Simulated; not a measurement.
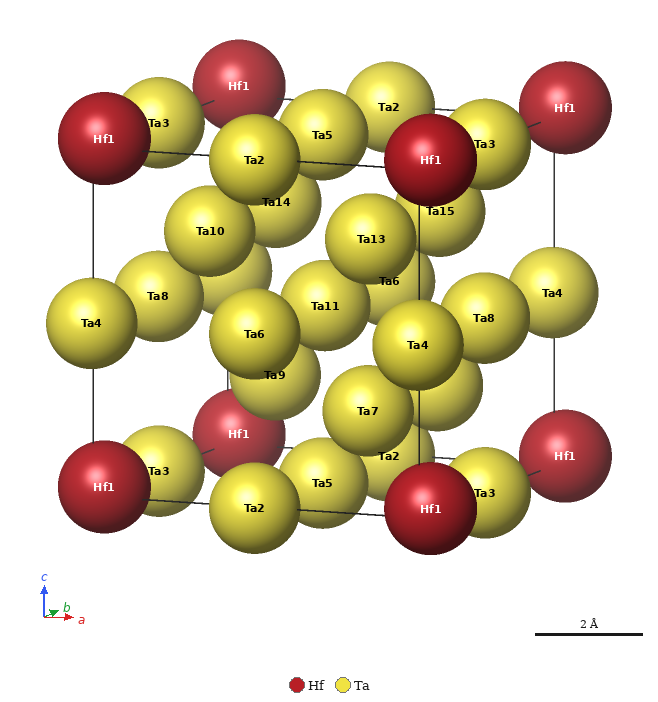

Figure 1. The structure (spheres-only view of the cell of the calculation, seen slightly off an axis; atoms are numbered from 1 in the order of the input).

**HfTa14: single-point calculation**

System: HfTa14 (defect cell, 15 atoms in the cell).
Method: DFT, r2SCAN, plane waves, PAW, no spin polarisation.

The structure derives from a Materials Project entry. Figures and captions count atoms from 1; the log counts them from 0 in places.

**The input**
```yaml
crystal:
  lattice:
    - [6.6381247818, 0.0, 0.0]
    - [0.0, 6.6381247818, 0.0]
    - [0.0, 0.0, 6.6381247818]
  atoms:
    - { symbol: Hf, position: [0.0244902539, 0.0244902539, 0.0244902539] }
    - { symbol: Ta, position: [0.4964341045, -0.0029052081, -0.0029052081] }
    - { symbol: Ta, position: [-0.0029052081, 0.4964341045, -0.0029052081] }
    - { symbol: Ta, position: [-0.0029052081, -0.0029052081, 0.4964341045] }
    - { symbol: Ta, position: [0.4981088704, 0.4981088704, -0.0061479945] }
    - { symbol: Ta, position: [0.4981088704, -0.0061479945, 0.4981088704] }
    - { symbol: Ta, position: [0.7386175609, 0.2530755597, 0.2530755597] }
    - { symbol: Ta, position: [-0.0061479945, 0.4981088704, 0.4981088704] }
    - { symbol: Ta, position: [0.2530755597, 0.7386175609, 0.2530755597] }
    - { symbol: Ta, position: [0.2530755597, 0.2530755597, 0.7386175609] }
    - { symbol: Ta, position: [0.5029330001, 0.5029330001, 0.5029330001] }
    - { symbol: Ta, position: [0.7469674837, 0.7469674837, 0.251453486] }
    - { symbol: Ta, position: [0.7469674837, 0.251453486, 0.7469674837] }
    - { symbol: Ta, position: [0.251453486, 0.7469674837, 0.7469674837] }
    - { symbol: Ta, position: [0.7517261777, 0.7517261777, 0.7517261777] }
basis:
  ecutwfc: "200 eV"
  xc_grid: 2
kpoints:
  mp_grid: { grid: [4, 4, 4], shift: [0.5, 0.5, 0.5] }
hamiltonian:
  xc: r2scan
scf:
  occupations: { method: gaussian, width: 0.1 }
output:
  forces: true
  eigenvalues: true
```

Command:
```bash
dft run input.yaml --threads 4 --pin off --max-ram 8192MiB --backend cpu --events-out ev --progress --plain --runs-dir out
```

**The program's output**
```
Warning: basis.ecutwfc = 200 eV is below the records' recommended 500 eV, and the density's cutoff is lower with it unless basis.ecutrho_ratio is high enough to keep the records' density cutoff: compare with a run at a higher cutoff
Engine: dft, x86_64-unknown-linux-gnu
Pseudopotentials: kind: paw
Pseudopotential: Hf, paw, valence charge 26, recommended cutoff 500 eV (meta_gga), Hf.paw
Pseudopotential: Ta, paw, valence charge 13, recommended cutoff 500 eV (meta_gga), Ta.paw
Functional definition: r2SCAN
  parameter k0 = 0.174
  parameter k1 = 0.065
  parameter a1 = 4.9479
  exchange = r2scan_x(k0 = k0, k1 = k1, a1 = a1)
  correlation = r2scan_c
Crystal: 15 atoms, lattice volume = 292.507 Å³
Basis set: ecut = 200 eV, 1863 PW (Γ), exchange–correlation on 64×64×64 points (8 copies of the dense FFT grid, shifted against one another)
Bands: 125, of which v1, the nominal top of the filled ones, is band 104 counted from 1 (103 counted from 0)
Symmetry: 6 space group operations
Space group: R3m (ITA 160), of the structure as read, at distance tolerance 6.6e-5 Å
k-points: 10 of 64 (time reversal used)
Non-local potential: Hf, projectors of the file, l = 0: 3, l = 1: 2, l = 2: 2, l = 3: 3
Non-local potential: Ta, projectors of the file, l = 0: 3, l = 1: 2, l = 2: 2, l = 3: 1
PAW form: soft (Blöchl's): semilocal exchange-correlation on the pseudo side does not see the compensation charge
PAW frozen core: Hf, regenerated for the run's functional (the file was generated under x = pbe(κ = 0.804, μ = 0.2195149727645171), c = pbe(β = 0.06672455060314922))
PAW frozen core: Ta, regenerated for the run's functional (the file was generated under x = pbe(κ = 0.804, μ = 0.2195149727645171), c = pbe(β = 0.06672455060314922))
PAW one-centre angular grid: Hf, 974 points (default); XC on 160 Gauss nodes
PAW one-centre angular grid: Ta, 590 points (default); XC on 160 Gauss nodes
Initial density: superposition of atomic densities (neutral atoms: chi_scale 0, normalization atom), corrected by the library's trained network
Initial wavefunctions: pseudopotential atomic-orbital guess
Functional: x = r2scan, c = r2scan; τ floored in thin density (d = 2e-4 eV/Å³)
SCF iter   1: F=—  HF=-154927.269120 eV  |F-HF|=—  |Δ(HF+E_count)|=         —  Δρ=3.32e-2  dr2=2.06e0  dr2_τ=1.70e0  ethr=1.77e-3  ⟨swp⟩=5.0  Hψ=4752  notcnv=0  defer=3
preconditioner: auto → Kerker (q_TF=auto, 2.578 Å⁻¹)  [metal: Δε(μ)=0.003 eV  Ē_g=5.755 eV  σ=0.100 eV  W_gap=0.02  n_scr=80 (ndim 8)  ℏωp=20.4 eV  f_vac=0.001  D(μ)=16.36/eV (n_scr^D=170)]
SCF iter   2: F=—  HF=-154925.999970 eV  |F-HF|=—  |Δ(HF+E_count)|=    1.27e0  Δρ=1.64e-2  dr2=5.01e-1  dr2_τ=5.52e-2  ethr=9.90e-4  ⟨swp⟩=2.0  Hψ=2430  notcnv=0  defer=119
SCF iter   3: F=—  HF=-154925.777672 eV  |F-HF|=—  |Δ(HF+E_count)|=   2.22e-1  Δρ=4.78e-3  dr2=4.96e-2  dr2_τ=6.49e-3  ethr=2.41e-4  ⟨swp⟩=2.0  Hψ=2113  notcnv=0  defer=119
SCF iter   4: F=—  HF=-154925.767221 eV  |F-HF|=—  |Δ(HF+E_count)|=   1.05e-2  Δρ=1.19e-3  dr2=1.04e-2  dr2_τ=7.32e-4  ethr=2.39e-5  ⟨swp⟩=2.0  Hψ=1446  notcnv=0  defer=119
SCF iter   5: F=—  HF=-154925.767030 eV  |F-HF|=—  |Δ(HF+E_count)|=   1.91e-4  Δρ=4.97e-4  dr2=2.10e-3  dr2_τ=1.47e-4  ethr=4.98e-6  ⟨swp⟩=2.0  Hψ=2031  notcnv=0  defer=119
SCF iter   6: F=—  HF=-154925.767092 eV  |F-HF|=—  |Δ(HF+E_count)|=   6.22e-5  Δρ=2.64e-4  dr2=6.81e-4  dr2_τ=1.11e-5  ethr=1.01e-6  ⟨swp⟩=2.0  Hψ=1427  notcnv=0  defer=119
SCF iter   7: F=—  HF=-154925.767094 eV  |F-HF|=—  |Δ(HF+E_count)|=   1.89e-6  Δρ=1.27e-4  dr2=1.52e-4  dr2_τ=1.17e-5  ethr=3.28e-7  ⟨swp⟩=2.0  Hψ=1489  notcnv=0  defer=119
SCF iter   8: F=—  HF=-154925.767078 eV  |F-HF|=—  |Δ(HF+E_count)|=   1.59e-5  Δρ=5.24e-5  dr2=2.75e-5  dr2_τ=1.68e-6  ethr=7.30e-8  ⟨swp⟩=2.0  Hψ=1501  notcnv=0  defer=119
SCF iter   9: F=—  HF=-154925.767051 eV  |F-HF|=—  |Δ(HF+E_count)|=   2.73e-5  Δρ=1.62e-5  dr2=1.48e-6  dr2_τ=1.65e-7  ethr=1.32e-8  ⟨swp⟩=2.0  Hψ=1566  notcnv=0  defer=120
SCF iter  10: F=—  HF=-154925.767051 eV  |F-HF|=—  |Δ(HF+E_count)|=   1.49e-7  Δρ=6.93e-6  dr2=3.90e-7  dr2_τ=4.13e-8  ethr=7.11e-10  ⟨swp⟩=2.0  Hψ=1509  notcnv=0  defer=120
SCF iter  11: F=-154925.767051 eV  HF=-154925.767051 eV  |F-HF|=2.41e-8  |Δ(HF+E_count)|=   2.28e-8  Δρ=2.96e-6  dr2=5.47e-8  dr2_τ=4.51e-9  ethr=4.81e-11  ⟨swp⟩=9.5  Hψ=4654  notcnv=0
SCF 1 converged in 11 iterations: F = -154925.767051 eV  dr2 = 5.47e-8
  greatest PAW one-centre occupation: 1.021 electrons in one spin orbital (limit 2), on the Hf atom at site 0 (counted from 0), in its partial waves of l = 1
```

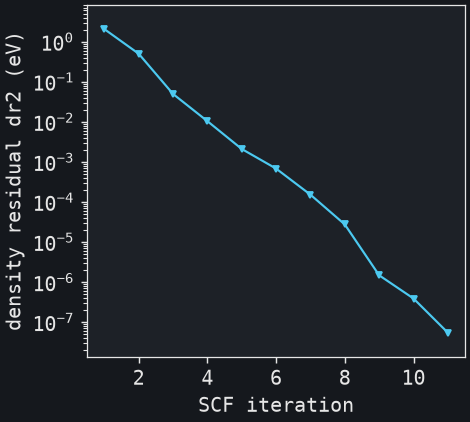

Figure 2. Convergence of the self-consistent field: density residual dr2 against the SCF iteration. The residual falls at every step.

```
SCF converged after 11 iterations
Free energy (F): -154925.767051 eV
Harris-Foulkes:  -154925.767051 eV  (|F-HF|=2.41e-8)
Internal energy: -154925.678556 eV  (E = F + TS)
E sigma→0 (E₀):  -154925.722803 eV
Entropy (-TS):   -0.088496 eV (-5.900 meV/atom)
Fermi energy:    17.368960 eV
--- Per-component energies (eV) ---
  E_band       = -2022.350660
  E_kinetic    = 5515.466001
  E_local      = -14947.028176  (includes V_loc(G=0)·N_el)
  E_nonlocal   = -962.436468
  E_hartree    = 6010.117082
  E_xc         = -3122.112643
  E_vxc        = -3371.871416  (∫ρ·V_xc dr)
  E_paw        = -124951.718176  (= ΣΔE_a)
  E_vpaw       = -446.585791  (= ΣTr[D̂ρ^β])
  E_aug_tail   = 0.052388  (compensation charges beyond the density's cutoff)
  E_vtau       = 169.817645  (kinetic-family band-sum trace: ∫τ·v_τ [+ j·A + Jᵃ·Aᵃ] dr)
  E_ewald      = -22457.752163
  E_core_change = -10.266402  (= ΣΔE_core)
  E_smearing   = -0.088496  (= −TS)
  E_closure    = 0.000000  (closes the sum)
  Σ components = -154925.767051   (vs F -154925.767051, Δ=0.00e0)
--- Forces (eV/Å), atoms counted from 1 ---
  atom   1  Hf    -0.03091656    -0.03091656    -0.03091656
  atom   2  Ta     0.03827161    -0.03759735    -0.03759735
  atom   3  Ta    -0.03759735     0.03827161    -0.03759735
  atom   4  Ta    -0.03759735    -0.03759735     0.03827161
  atom   5  Ta     0.01137440     0.01137440    -0.04942493
  atom   6  Ta     0.01137440    -0.04942493     0.01137440
  atom   7  Ta     0.02027728    -0.04294852    -0.04294852
  atom   8  Ta    -0.04942493     0.01137440     0.01137440
  atom   9  Ta    -0.04294852     0.02027728    -0.04294852
  atom  10  Ta    -0.04294852    -0.04294852     0.02027728
  atom  11  Ta     0.02548780     0.02548780     0.02548780
  atom  12  Ta     0.02659229     0.02659229     0.08202924
  atom  13  Ta     0.02659229     0.08202924     0.02659229
  atom  14  Ta     0.08202924     0.02659229     0.02659229
  atom  15  Ta     0.00051015     0.00051015     0.00051015
  max |Σ_I F_I| component: 1.08e-3 eV/Å
--- Band table (eV; the first three rows and the last of 10) ---
  k-point 0: bands = ["-52.3873", "-52.3475", "-52.3475", "-52.3289", "-52.2944", "-52.2932", "-52.2932", "-52.2346", "-52.2324", "-52.2324", "-52.1921", "-51.8967", "-51.8967", "-51.8892", "-47.7085", "-18.4395", "-18.4395", "-18.4314", "-18.4026", "-18.3829", "-18.3829", "-18.1671", "-18.1671", "-18.1571", "-18.0817", "-18.0628", "-18.0628", "-17.9983", "-17.9919", "-17.9919", "-17.8778", "-17.8778", "-17.8751", "-17.7986", "-17.7662", "-17.7662", "-17.7629", "-17.7430", "-17.7430", "-17.7292", "-17.6734", "-17.6734", "-17.6486", "-17.6486", "-17.5943", "-17.5395", "-17.5297", "-17.5297", "-17.4189", "-17.3758", "-17.3758", "-17.3215", "-17.3215", "-17.2658", "-17.2354", "-17.2354", "-17.1969", "-14.9448", "-14.8352", "-14.8352", "-0.1534", "-0.1374", "-0.1374", "-0.1220", "-0.1220", "-0.0988", "-0.0664", "9.5244", "12.7616", "12.7616", "12.8313", "13.0434", "13.0434", "13.1811", "13.2208", "13.2208", "13.5996", "13.7849", "13.7849", "14.2835", "14.2835", "14.6961", "15.4508", "15.6909", "15.7001", "15.7001", "15.7556", "15.8708", "15.8708", "16.0123", "16.0592", "16.0592", "16.3098", "16.3098", "16.7389", "16.8036", "16.8036", "16.8736", "17.4400", "17.4400", "17.8798", "17.8798", "18.0228", "18.0228", "18.2512", "18.2913", "18.2921", "18.2921", "18.3919", "18.5440", "18.5440", "18.7783", "18.7965", "18.7965", "18.8393", "19.2157", "19.3328", "19.3328", "20.1972", "20.1972", "20.3594", "20.8676", "21.0835", "21.0835", "21.2792"]
  k-point 1: bands = ["-52.3820", "-52.3528", "-52.3472", "-52.3292", "-52.2971", "-52.2936", "-52.2922", "-52.2394", "-52.2323", "-52.2236", "-52.1940", "-51.8967", "-51.8950", "-51.8907", "-47.7059", "-18.4034", "-18.3817", "-18.3537", "-18.3531", "-18.3017", "-18.2885", "-18.2414", "-18.1940", "-18.1906", "-18.1282", "-18.1253", "-18.0953", "-18.0638", "-18.0493", "-17.9885", "-17.9574", "-17.8929", "-17.8836", "-17.8592", "-17.8017", "-17.7827", "-17.7526", "-17.7115", "-17.6830", "-17.6815", "-17.6428", "-17.6313", "-17.6091", "-17.5493", "-17.5409", "-17.5273", "-17.5171", "-17.4774", "-17.4168", "-17.3462", "-17.3369", "-17.3356", "-17.3113", "-17.2978", "-17.2738", "-17.2652", "-17.2313", "-14.9443", "-14.8319", "-14.8272", "-0.1479", "-0.1415", "-0.1342", "-0.1179", "-0.1107", "-0.0805", "-0.0671", "10.1779", "11.4176", "12.9285", "13.0008", "13.0451", "13.2403", "13.6508", "13.6681", "13.7897", "13.8778", "13.9873", "14.1938", "14.2848", "14.3527", "14.8604", "14.9544", "15.0823", "15.2432", "15.6206", "15.7536", "15.8852", "15.9366", "16.0040", "16.2856", "16.3120", "16.4278", "16.5315", "16.6937", "16.7359", "16.9360", "17.0239", "17.0693", "17.1505", "17.2202", "17.3680", "17.3680", "17.4619", "17.5946", "17.6090", "17.7969", "17.8068", "17.9920", "18.0584", "18.4183", "18.6734", "18.7479", "19.4629", "19.4878", "19.7364", "19.8860", "19.9814", "20.0468", "20.1340", "20.4093", "20.5382", "20.7422", "20.8752", "21.1001"]
  k-point 2: bands = ["-52.3821", "-52.3531", "-52.3472", "-52.3288", "-52.2982", "-52.2936", "-52.2906", "-52.2422", "-52.2323", "-52.2211", "-52.1944", "-51.8967", "-51.8952", "-51.8905", "-47.7060", "-18.4071", "-18.3925", "-18.3532", "-18.3394", "-18.3198", "-18.3081", "-18.2130", "-18.2090", "-18.1770", "-18.1467", "-18.1271", "-18.0525", "-18.0437", "-18.0273", "-18.0134", "-17.9370", "-17.9036", "-17.8896", "-17.8579", "-17.8337", "-17.7786", "-17.7557", "-17.7112", "-17.6817", "-17.6732", "-17.6268", "-17.6119", "-17.6040", "-17.5913", "-17.5587", "-17.5335", "-17.5171", "-17.4697", "-17.4465", "-17.3668", "-17.3414", "-17.3127", "-17.3071", "-17.2737", "-17.2654", "-17.2611", "-17.2353", "-14.9458", "-14.8321", "-14.8256", "-0.1530", "-0.1383", "-0.1375", "-0.1212", "-0.1028", "-0.0753", "-0.0732", "10.1789", "11.4187", "12.9277", "12.9880", "13.0362", "13.2363", "13.6378", "13.6611", "13.7897", "13.9236", "13.9769", "14.1967", "14.3226", "14.3664", "14.8667", "14.9604", "15.0759", "15.2368", "15.6234", "15.7404", "15.8909", "15.9565", "15.9854", "16.2312", "16.2429", "16.4607", "16.4950", "16.7205", "16.7609", "16.8668", "17.0578", "17.0624", "17.1529", "17.2375", "17.3602", "17.3939", "17.5045", "17.5187", "17.6550", "17.7949", "17.8559", "17.9681", "18.0932", "18.4469", "18.7080", "18.7989", "19.4574", "19.4856", "19.6848", "19.8506", "19.9320", "20.0926", "20.1639", "20.3861", "20.4596", "20.7402", "20.9474", "20.9949"]
  k-point 9: bands = ["-52.3737", "-52.3528", "-52.3525", "-52.3305", "-52.3005", "-52.2998", "-52.2852", "-52.2483", "-52.2226", "-52.2205", "-52.1970", "-51.8950", "-51.8945", "-51.8927", "-47.7035", "-18.3376", "-18.3191", "-18.3008", "-18.2715", "-18.2477", "-18.2429", "-18.2177", "-18.1915", "-18.1705", "-18.1450", "-18.1409", "-18.0923", "-18.0516", "-18.0358", "-18.0161", "-17.9863", "-17.9795", "-17.9568", "-17.9392", "-17.9263", "-17.8849", "-17.7328", "-17.7246", "-17.6674", "-17.6260", "-17.6146", "-17.5858", "-17.5605", "-17.5401", "-17.5219", "-17.5143", "-17.4978", "-17.4818", "-17.4265", "-17.3543", "-17.3213", "-17.3042", "-17.3014", "-17.2950", "-17.2652", "-17.2604", "-17.2465", "-14.9412", "-14.8287", "-14.8231", "-0.1442", "-0.1297", "-0.1283", "-0.1091", "-0.1018", "-0.0688", "-0.0683", "11.3331", "12.2352", "12.2764", "12.4998", "13.0462", "13.0853", "13.4239", "14.2390", "14.6649", "14.7049", "14.8047", "14.8928", "14.9015", "15.0583", "15.0970", "15.2041", "15.2619", "15.3941", "15.5508", "15.6055", "15.8578", "15.8772", "15.9965", "16.0604", "16.1072", "16.1226", "16.1859", "16.2193", "16.2496", "16.3678", "16.3861", "16.4518", "16.4631", "16.5365", "16.5424", "16.6105", "16.6398", "16.6837", "16.7030", "16.9601", "17.0655", "17.1220", "17.4487", "17.6335", "17.6885", "18.7263", "18.8274", "19.2660", "20.7366", "20.7497", "20.8956", "20.9321", "21.0505", "21.0933", "21.1157", "21.2802", "21.3017", "21.4259"]
```

**Results in brief**

- outcome: converged
- electrons treated: 208
- free energy: −154925.7671 eV
- Fermi energy: 17.369 eV
- gap on the k-point mesh: none (metallic)
- largest force (length of the vector): 0.090 eV/Å
- hardware: 4 threads of Intel Xeon (Emerald Rapids), 16 GiB of memory available, shared host
- wall time: 3.7 s (CPU time 14 s)
- peak memory: 0.62 GiB

**Notes**

Settings chosen away from the usual ones: hamiltonian.xc set to r2scan (from pbe); basis.ecutwfc set to 200 eV (from 420). These settings are looser than, or depart from, a standard set-up, so the numbers are not reference values for this system. The program warns: the cutoff is below the recommended one. Spin–orbit coupling is left out, which matters for Hf and Ta.
